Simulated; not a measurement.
# Zn2CSe2O: the cost of one run

Program: an electronic-structure code. Level of theory: DFT PBE+D3(BJ), scalar-relativistic, plane waves, PAW. These are calculated values, not measurements.

3 further runs of the same task are left out: 1 that didn't finish, 2 set aside as unsound or not needed. Runs told in other sessions of the task aren't counted.

## 1. The system as given

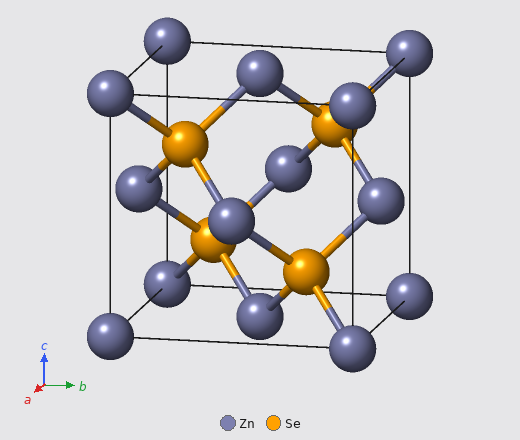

The starting structure, seen slightly off an axis (zinc blue, selenium orange). Atoms on the faces are drawn again on the opposite ones. The cell drawn here is the conventional one.

Structure file:

```
CELL_PARAMETERS angstrom
0.00000 2.83380 2.83380
2.83380 0.00000 2.83380
2.83380 2.83380 0.00000
ATOMIC_POSITIONS crystal
Zn 0.00000 0.00000 0.00000
Se 0.75000 0.75000 0.75000
```

The structure comes from the Crystallography Open Database.

## 7. Plan of the scan

Atoms count from 1 in the order of the input.

CO (O end down) is moved over the surface cell at a fixed height above a rigid substrate; the origin of the map has the adsorbate above Se3; the height is held at 2.70 Å.

The axes are (1) position of O5 along the first surface vector, from above Se3: 6 values from 0.000 to 0.833, periodic; (2) position of O5 along the second surface vector, from above Se3: 6 values from 0.000 to 0.833, periodic.

Nothing else is relaxed. Points are written as (first, second).

The two vectors of the plane (Å): (3.999, 0.000, 0.000); (-1.999, 3.463, 0.000).

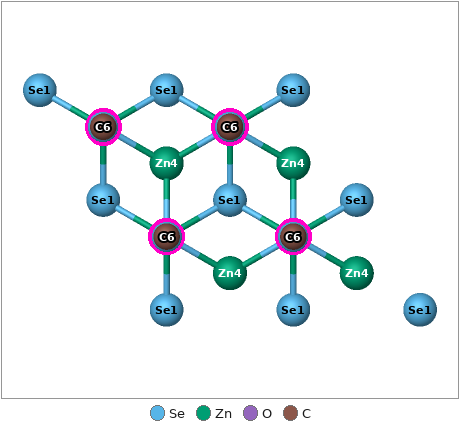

The geometry at (0/6, 0/6) of the map's two axes. Rings mark the moved atoms.

(The set-up runs are not shown.)

## 8. Grid point (0/6, 0/6) of the map's two axes

Contents of input.yaml:

```yaml
crystal:
  lattice:
    - [3.9986843328, 0.0, 0.0]
    - [-1.9993421664, 3.4629622139, 0.0]
    - [0.0, 0.0, 21.8791247452]
  atoms:
    - { symbol: Se, position: [0.0, 0.0, 0.1828226699] }
    - { symbol: Zn, position: [0.3333333333, 0.6666666667, 0.2201289164] }
    - { symbol: Se, position: [0.3333333333, 0.6666666667, 0.3441236719] }
    - { symbol: Zn, position: [0.6666666667, 0.3333333333, 0.3104263647] }
    - { symbol: O, position: [0.3333333333, 0.6666666667, 0.467528974] }
    - { symbol: C, position: [0.3333333333, 0.6666666667, 0.5200904916] }
basis:
  ecutwfc: 420
kpoints:
  mp_grid: { grid: [9, 9, 1] }
hamiltonian:
  xc: pbe
  pseudopotentials: { kind: paw, paw: { folder: soft_1 } }
  dispersion: d3bj
scf:
  occupations: { method: gaussian, width: 0.05 }
output:
  forces: true
  eigenvalues: true
efield:
  axis: 3
  dipole_correction: true
  ramp_width: 0.04
```

Started as:

```
dft run input.yaml --threads 1 --pin off --max-ram 3072MiB --backend cpu --events-out ev --progress --plain --runs-dir out
```

What time and memory should one allow on 1 thread of Arm Neoverse V2, shared host?

About 16 s, with a peak of 0.49 GiB.
